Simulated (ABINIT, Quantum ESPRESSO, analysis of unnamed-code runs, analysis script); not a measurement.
**MgH2 (P4_2/mnm):H_i, transition levels from a 72-atom cell (Quantum ESPRESSO)**

Aim: transition levels and formation energies of H_i in MgH2 (P4_2/mnm), from a cell of 72 host atoms with 1 H put in.

Main program and level: Quantum ESPRESSO 7.5; Quantum ESPRESSO plane-wave DFT, PBEsol, GBRV 1.5 PBEsol potentials.

## (1) The starting structure

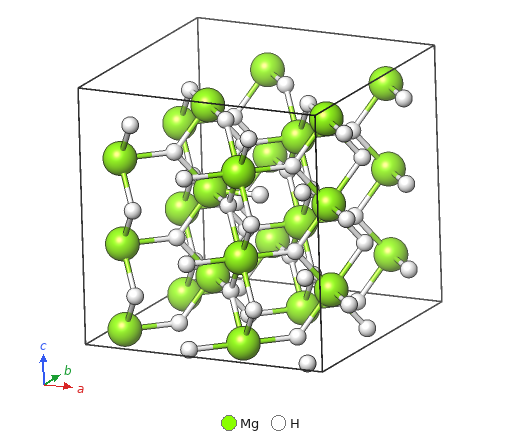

The cell as given, slightly off an axis (magnesium green, hydrogen white). Bonds to atoms that aren't drawn are left out.

The cell holds 73 atoms: 24 Mg and 49 H. Its edges and angles: a = 8.950 Å, b = 8.950 Å, c = 9.023 Å, α = 90.0°, β = 90.0°, γ = 90.0°. It derives from MgH2 (space group P4_2/mnm). Nearest the centre at fractional (0.440, 0.288, 0.826): H73 at 0.00 Å, H54 at 1.74 Å, Mg13 at 1.74 Å, H16 at 1.74 Å, H15 at 1.75 Å, H3 at 1.85 Å, Mg68 at 2.44 Å, Mg56 at 2.52 Å.

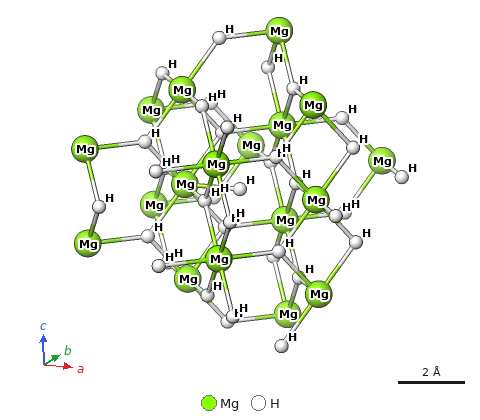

The atoms within 5 Å of the centre.

Coordinates:

```
CELL_PARAMETERS angstrom
8.95034 0.00000 0.00000
0.00000 8.95034 0.00000
0.00000 0.00000 9.02282
ATOMIC_POSITIONS crystal
Mg 0.25000 0.25000 0.16667
Mg 0.00000 0.00000 0.00000
H 0.34778 0.34778 0.00000
H 0.40222 0.09778 0.16667
H 0.15222 0.15222 0.00000
H 0.09778 0.40222 0.16667
Mg 0.25000 0.25000 0.50000
Mg 0.00000 0.00000 0.33333
H 0.34778 0.34778 0.33333
H 0.40222 0.09778 0.50000
H 0.15222 0.15222 0.33333
H 0.09778 0.40222 0.50000
Mg 0.25000 0.25000 0.83333
Mg 0.00000 0.00000 0.66667
H 0.34778 0.34778 0.66667
H 0.40222 0.09778 0.83333
H 0.15222 0.15222 0.66667
H 0.09778 0.40222 0.83333
Mg 0.25000 0.75000 0.16667
Mg 0.00000 0.50000 0.00000
H 0.34778 0.84778 0.00000
H 0.40222 0.59778 0.16667
H 0.15222 0.65222 0.00000
H 0.09778 0.90222 0.16667
Mg 0.25000 0.75000 0.50000
Mg 0.00000 0.50000 0.33333
H 0.34778 0.84778 0.33333
H 0.40222 0.59778 0.50000
H 0.15222 0.65222 0.33333
H 0.09778 0.90222 0.50000
Mg 0.25000 0.75000 0.83333
Mg 0.00000 0.50000 0.66667
H 0.34778 0.84778 0.66667
H 0.40222 0.59778 0.83333
H 0.15222 0.65222 0.66667
H 0.09778 0.90222 0.83333
Mg 0.75000 0.25000 0.16667
Mg 0.50000 0.00000 0.00000
H 0.84778 0.34778 0.00000
H 0.90222 0.09778 0.16667
H 0.65222 0.15222 0.00000
H 0.59778 0.40222 0.16667
Mg 0.75000 0.25000 0.50000
Mg 0.50000 0.00000 0.33333
H 0.84778 0.34778 0.33333
H 0.90222 0.09778 0.50000
H 0.65222 0.15222 0.33333
H 0.59778 0.40222 0.50000
Mg 0.75000 0.25000 0.83333
Mg 0.50000 0.00000 0.66667
H 0.84778 0.34778 0.66667
H 0.90222 0.09778 0.83333
H 0.65222 0.15222 0.66667
H 0.59778 0.40222 0.83333
Mg 0.75000 0.75000 0.16667
Mg 0.50000 0.50000 0.00000
H 0.84778 0.84778 0.00000
H 0.90222 0.59778 0.16667
H 0.65222 0.65222 0.00000
H 0.59778 0.90222 0.16667
Mg 0.75000 0.75000 0.50000
Mg 0.50000 0.50000 0.33333
H 0.84778 0.84778 0.33333
H 0.90222 0.59778 0.50000
H 0.65222 0.65222 0.33333
H 0.59778 0.90222 0.50000
Mg 0.75000 0.75000 0.83333
Mg 0.50000 0.50000 0.66667
H 0.84778 0.84778 0.66667
H 0.90222 0.59778 0.83333
H 0.65222 0.65222 0.66667
H 0.59778 0.90222 0.83333
H 0.44046 0.28825 0.82640
```

Screening for the image-charge correction: ε∞ = (4.17, 4.17, 4.22) along x, y and z, ε0 = (12.03, 12.03, 8.56) along x, y and z, from a response run on this crystal (DFPT, PBEsol, ph.x of Quantum ESPRESSO) at that run's own cell.

The cell's shortest repeat is 9.0 Å.

## (2) Quantum ESPRESSO: the charge states

Each charge needs its own total energy at its own relaxed structure. The first state starts from small random displacements of the atoms near the defect, and the others from the structure of a charge already relaxed. A uniform background keeps charged cells neutral.

Method: Quantum ESPRESSO plane-wave DFT, PBEsol, GBRV 1.5 PBEsol potentials. One state in full; the table below says how the others differ.

Contents of pw.in:

```
&CONTROL
  calculation = 'relax'
  prefix = 'pwscf'
  outdir = './tmp'
  pseudo_dir = './pseudo'
  tprnfor = .true.
  disk_io = 'low'
  nstep = 70
  forc_conv_thr = 0.00078
  etot_conv_thr = 0.0001
/
&SYSTEM
  ibrav = 0
  nat = 73
  ntyp = 2
  ecutwfc = 40
  ecutrho = 324
  nbnd = 149
  occupations = 'fixed'
  tot_charge = -1
  nosym = .true.
/
&ELECTRONS
  conv_thr = 7d-08
  electron_maxstep = 100
  mixing_beta = 0.5
/
&IONS
  ion_dynamics = 'bfgs'
/
ATOMIC_SPECIES
Mg    24.3050 mg_pbesol_v1.4.uspp.F.UPF
H      1.0080 h_pbesol_v1.4.uspp.F.UPF
CELL_PARAMETERS angstrom
   8.9503421992    0.0000000000    0.0000000000
   0.0000000000    8.9503421992    0.0000000000
   0.0000000000    0.0000000000    9.0228203409
ATOMIC_POSITIONS crystal
Mg     0.2490045663    0.2493603035    0.1612508956
Mg     0.0000000000    0.0000000000    0.0000000000
H      0.3446871227    0.3508225160   -0.0034909478
[... 9 atom lines left out ...]
Mg     0.2468161672    0.2515412283    0.8290442420
[... 1 atom line left out ...]
H      0.3454441145    0.3448795917    0.6625354311
H      0.3984012688    0.0938369617    0.8343630230
[... 17 atom lines left out ...]
H      0.3991127622    0.5947022048    0.8298856452
[... 6 atom lines left out ...]
H      0.6521770045    0.1474451958   -0.0028752915
[... 7 atom lines left out ...]
Mg     0.7496417257    0.2537697369    0.8374074515
[... 3 atom lines left out ...]
H      0.6515120186    0.1485425102    0.6625553667
H      0.6003264789    0.4023650834    0.8382632596
[... 1 atom line left out ...]
Mg     0.4998004840    0.5022800629    0.0050550569
[... 11 atom lines left out ...]
Mg     0.4967994958    0.5040124118    0.6644787209
[... 4 atom lines left out ...]
H      0.4357805277    0.2909774973    0.8277480402
K_POINTS crystal
1
0.25 0.25 0.25 1.0
```

Contents of pp_potential.in:

```
&INPUTPP
  prefix = 'pwscf'
  outdir = './tmp'
  filplot = 'potential.dat'
  plot_num = 11
/
&PLOT
  nfile = 1
  filepp(1) = 'potential.dat'
  iflag = 3
  output_format = 6
  fileout = 'potential.cube'
/
```

Launch:

```
> OMP_NUM_THREADS=1 mpirun -n 8 pw.x -in pw.in > pw.out
> OMP_NUM_THREADS=1 mpirun -n 8 pp.x -in pp_potential.in > pp_potential.out
```

The program printed:

```text
[shortened: banners, details of potentials and solvers, and blank lines are left out]
     bravais-lattice index     =            0
     lattice parameter (alat)  =      16.9137  a.u.
     unit-cell volume          =    4877.7349 (a.u.)^3
     number of atoms/cell      =           73
     number of atomic types    =            2
     number of electrons       =       290.00
     number of Kohn-Sham states=          149
     kinetic-energy cutoff     =      40.0000  Ry
     charge density cutoff     =     324.0000  Ry
     scf convergence threshold =      7.0E-08
     mixing beta               =       0.5000
     number of iterations used =            8  plain     mixing
     energy convergence thresh.=      1.0E-04
     force convergence thresh. =      7.8E-04
     Exchange-correlation= SLA  PW   PSX  PSC
                           (   1   4  10   8   0   0   0)
     nstep                     =           70
     crystal axes: (cart. coord. in units of alat)
               a(1) = (   1.000000   0.000000   0.000000 )
               a(2) = (   0.000000   1.000000   0.000000 )
               a(3) = (   0.000000   0.000000   1.008098 )
     PseudoPot. # 1 for Mg read from file:
     mg_pbesol_v1.4.uspp.F.UPF
     Pseudo is Ultrasoft, Zval = 10.0
[...]
PseudoPot. # 2 for H  read from file:
     h_pbesol_v1.4.uspp.F.UPF
     Pseudo is Ultrasoft, Zval =  1.0
     atomic species   valence    mass     pseudopotential
     Mg               10.00    24.30500     Mg( 1.00)
     H                 1.00     1.00800     H ( 1.00)
     No symmetry found
     site n.     atom                  positions (alat units)
[...]
Total force =     0.003318     Total SCF correction =     0.000029
[...]
number of scf cycles    =  45
     number of bfgs steps    =  44
     energy             old  =   -3059.7257473360 Ry
     energy             new  =   -3059.7257788880 Ry
     CASE: energy            _new < energy            _old
     new trust radius        =       0.0065700453 bohr
[...]
ATOMIC_POSITIONS (crystal)
Mg               0.2438231545        0.2456234778        0.1656647903
[...]
Self-consistent Calculation
     iteration #  1     ecut=    40.00 Ry     beta= 0.50
     total energy              =   -3059.72579731 Ry
     estimated scf accuracy    <       0.00001515 Ry
     iteration #  2     ecut=    40.00 Ry     beta= 0.50
[...]
total energy              =   -3059.72579758 Ry
     estimated scf accuracy    <          1.1E-09 Ry
     iteration #  6     ecut=    40.00 Ry     beta= 0.50
[...]
k = 0.2500 0.2500 0.2480 ( 20853 PWs)   bands (ev):
   -71.6154 -71.6063 -71.5801 -71.5709 -71.5694 -71.5335 -71.5307 -71.5295
[...]
highest occupied, lowest unoccupied level (ev):     2.9050    5.6489
!    total energy              =   -3059.72579759 Ry
     estimated scf accuracy    <          8.5E-11 Ry
[...]
convergence has been achieved in   6 iterations
     Forces acting on atoms (cartesian axes, Ry/au):
     atom    1 type  1   force =     0.00037716   -0.00001003    0.00007926
[...]
Total force =     0.002927     Total SCF correction =     0.000024
[...]
bfgs converged in  46 scf cycles and  45 bfgs steps
[...]
End of BFGS Geometry Optimization
     Final energy             =   -3059.7257975851 Ry
[...]
ATOMIC_POSITIONS (crystal)
Mg               0.2438231545        0.2456234778        0.1656647903
[...]
JOB DONE.
```

Wall time 12 min (8 MPI ranks of Arm Neoverse V2, shared host); peak memory 2.9 GiB.

The runs, on 8 MPI ranks of Arm Neoverse V2, shared host:

```
charge  moment held (μB)                k-points  occupations    outcome  force calls  largest force component (eV/Å)     time
    −1           no spin  one point at (¼, ¼, ¼)        fixed  converged           46                           0.019   12 min
    +1           no spin  one point at (¼, ¼, ¼)        fixed  converged           33                           0.014  9.2 min
     0                 1  one point at (¼, ¼, ¼)        fixed  converged           25                           0.015   14 min
```

## (3) Corrections and levels

A charged cell interacts with its periodic copies and the background. The energy of a point charge, screened by the host's static dielectric constant, removes the leading part. The potential at far atoms (Gaussian weight of 0.7 Å), less the host's and less the model's, gives a shift, which enters times the charge.

The host is the defect-free supercell at the same k-points; band edges come from the unit cell, dense mesh. Chemical potentials: H (H2 molecule) and Mg (hcp), in the same program.

Quantum ESPRESSO, by state, in eV:

```
charge  moment (μB)  energy over the host, electrons at the valence top  point-charge term  shift at far sites  its spread  correction
    −1            0                                             -11.941              0.210               0.108       0.148       0.101
    +1            0                                             -16.938              0.210              -0.025       0.173       0.185
     0            1                                             -13.459              0.000               0.039       0.048       0.000
```

Potentials at atomic sites for charge −1, some of the atoms:

```
atom  distance from the model charge, at the starting site (Å)  potential less the host's (eV)  point-charge model (eV)
Mg13                                                     1.498                           0.109                    0.538
Mg56                                                     2.438                           0.043                    0.143
 H54                                                     2.770                           0.471                    0.125
  H5                                                     3.236                           0.517                    0.039
  H4                                                     3.522                           0.068                   -0.028
 H28                                                     4.056                           0.235                   -0.052
 H59                                                     4.187                           0.048                   -0.029
 H23                                                     4.402                          -0.039                   -0.039
  H9                                                     4.562                           0.179                   -0.069
 H60                                                     4.828                          -0.063                   -0.080
 H70                                                     5.106                           0.074                   -0.036
Mg19                                                     5.391                          -0.033                   -0.088
 H57                                                     5.590                           0.505                   -0.070
 H58                                                     5.827                           0.070                   -0.099
 Mg8                                                     6.497                          -0.103                   -0.116
```

Levels between the charges obtained, the lowest state of each, in eV from the valence top:

```
 level  corrected  uncorrected
(+1/0)      3.294        3.479
(0/−1)      1.620        1.519
```

Limit set by the element alone; other compounds of these elements are not counted. Chemical potentials from the elements' reference states: H 0.00 eV, Mg -0.66 eV. Formation energy by charge state (H-rich; gap 3.52 eV):

```
charge  at valence top (eV)  at conduction bottom (eV)  correction included (eV)
    +1                -1.16                       2.36                      0.19
     0                 2.13                       2.13                      0.00
    −1                 3.75                       0.23                      0.10
```

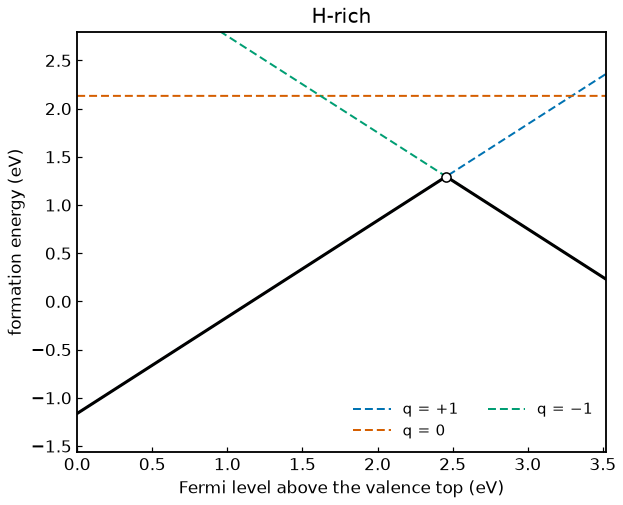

Formation energy against Fermi level; the thick line follows the lowest charge state and circles mark the transition levels.

Limit set by the element alone; other compounds of these elements are not counted. Chemical potentials from the elements' reference states: Mg 0.00 eV, H -0.33 eV. Formation energies (Mg-rich), with the Fermi level at the valence top and at the conduction bottom (gap 3.52 eV):

```
charge  at valence top (eV)  at conduction bottom (eV)  correction included (eV)
    +1                -0.83                       2.69                      0.19
     0                 2.46                       2.46                      0.00
    −1                 4.08                       0.56                      0.10
```

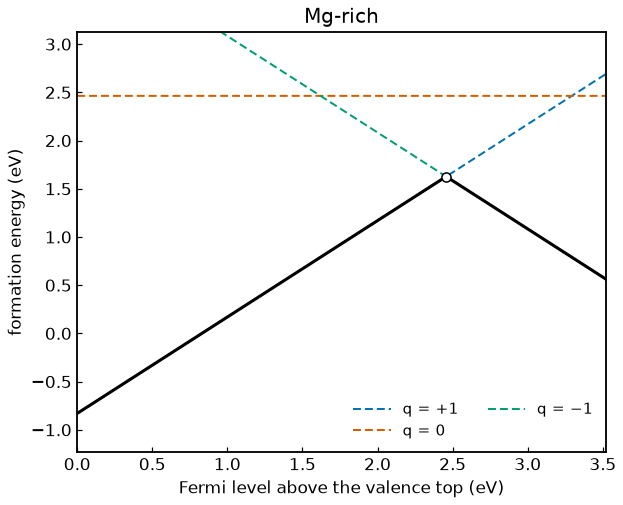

Formation energy against Fermi level; the thick line follows the lowest charge state and circles mark the transition levels.

## (4) Outcome

```
gap of the host                                                                                             : 3.52 eV
level (plus 1/minus 1)                                                                                      : 2.46 eV above the valence top
formation energy at charge plus 1, Fermi level at the valence top, the exchanged atoms from their elements  : -1.16 eV
formation energy at charge 0, Fermi level at the valence top, the exchanged atoms from their elements       : 2.13 eV
formation energy at charge minus 1, Fermi level at the valence top, the exchanged atoms from their elements : 3.75 eV
```

With Quantum ESPRESSO, H_i has (+1/−1) at 2.46 eV above the valence top, in a gap of 3.52 eV (charges −1 to +1 were run). The largest correction, 0.185 eV at charge +1, is 0.210 eV from the point charge and -0.025 eV from the shift. The step into charge 0 lies higher than the step out of it, so by these energies that charge is never the lowest (negative-U order). (+1/0) stands at 3.29 eV corrected and at 3.44 eV with the shift of the neutral cell alone; the second value is within 0.25 eV of a band edge or past it. The correction assumes a bound carrier. The largest move off an ideal site is 1.0 Å at charge 0 and 1.4 Å at +1; each charge was relaxed from one start, so a lower structure may have been missed. The added atom ends up to 1.3 Å from its starting site, where the model charge stands; other sites weren't tried, so a charge may sit in a place that isn't its lowest. The potential shift scatters over the far sites; times the charge that is up to 0.17 eV, a measure of how far the corrections hold. Under H-rich conditions the lowest formation energy of the charges run is negative for Fermi levels from 0.00 to 1.16 eV. Under Mg-rich conditions the lowest formation energy of the charges run is negative for Fermi levels from 0.00 to 0.83 eV. The elemental reference is the H2 molecule, taken at 0 K, with no correction of the binding and no zero-point energy. What this leaves open: one k-point off the zone centre stands for the whole zone; periodic copies of the defect are only 9.0 Å apart; PBEsol makes the gap too small and tends to spread out bound carriers.

[Logs are printed without paths, hosts, clocks, repeated set-up lines and the standing remarks that a program may print on its own settings, such as how far it seeks lower states.]

[Hosts, paths, dates, database ids (printed as entryN), source tags and the programs' standing remarks are cut or masked in the printed files.]

[Where a table of states has a column of steps, it counts the stored structures, which are thinned; the runs took as many ionic steps or more.]

[For some hosts the program warned that the k-mesh of the response run may be too coarse for force constants and the static dielectric constant; such warnings are not shown here.]
